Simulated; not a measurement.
# SnO₂: infrared lines

Cassiterite (SnO₂) in the tetragonal space group P4₂/mnm; a = 4.827 Å and c = 3.238 Å. The modes were computed with PBE, with spin–orbit coupling by linear response, at the computed lattice constants. Each line is drawn with a width of 6 cm⁻¹, chosen for the plot; the lines are those of transverse modes, and the longitudinal ones of polar modes lie higher.

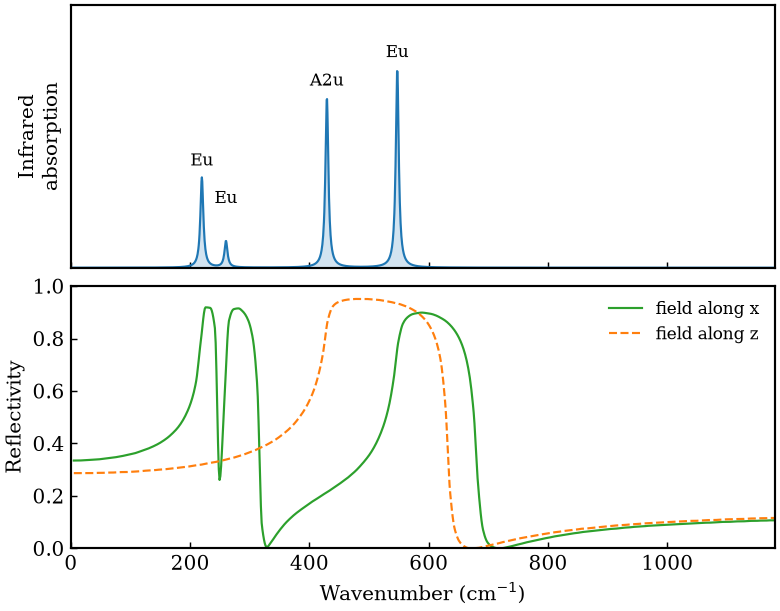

The primitive cell has six atoms, so there are 15 optical modes at the zone centre; they fall on 11 frequencies. The strongest infrared line is the Eu one at 547.3 cm⁻¹. With the field along x more than 80 % of the light is reflected from about 220 to 240 cm⁻¹, from about 265 to 305 cm⁻¹ and from about 550 to 650 cm⁻¹: reststrahlen bands. The reflectivity treats each mode as an oscillator whose damping is assumed to be 2 % of its frequency.

The run (DFPT phonons, PBE, spin-orbit, SnO2, 6 atoms, k-mesh 6×6×8, cutoff 420 eV) took 4.2 min on 4 threads of AMD EPYC 9R45 (Zen 5), shared host.
